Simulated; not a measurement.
# Optical absorption of BiTeI by LDA, PBEsol and r²SCAN

BiTeI (space group P3m1, No. 156); a = 4.263 Å and c = 6.584 Å. The same cell was run with LDA, PBEsol and r²SCAN on 9 × 9 × 5 k-points with the bands interpolated in between, from independent transitions between the bands. The plot shows ε₂ for a field along the optic axis.

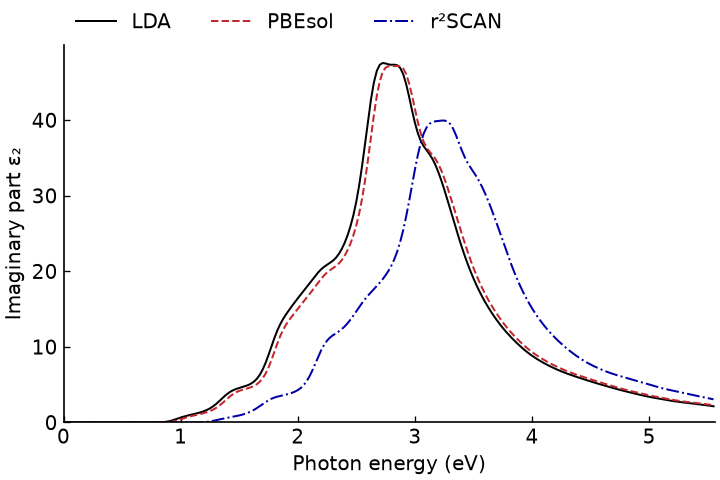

| functional | smallest vertical gap (eV) | ε∞, field along the optic axis | one peak of ε₂ (eV) |
| --- | --- | --- | --- |
| LDA | 0.96 | 17.99 | 2.7 |
| PBEsol | 0.99 | 17.54 | 2.8 |
| r²SCAN | 1.28 | 14.27 | 3.2 |

r²SCAN opens the widest vertical gap, 1.28 eV, 0.32 eV more than LDA, and has the lowest ε∞. Local fields are left out. These functionals as a rule give too small a gap, while the missing spin–orbit coupling, sizeable for Bi, I and Te, as a rule widens it.

Values given without a source come from calculations.

Measured cost of the runs behind these results (SCF, optical response and bands, BiTeI, 3 atoms, k-mesh 6×6×4, dense mesh 9×9×5), all on 4 threads of Intel Xeon at 2.60GHz (Ice Lake), shared host:

| level | cutoff | wall time |
| --- | --- | --- |
| PBEsol | 420 eV | 54 s |
| LDA | 420 eV | 54 s |
| r2SCAN | 500 eV | 77 s |
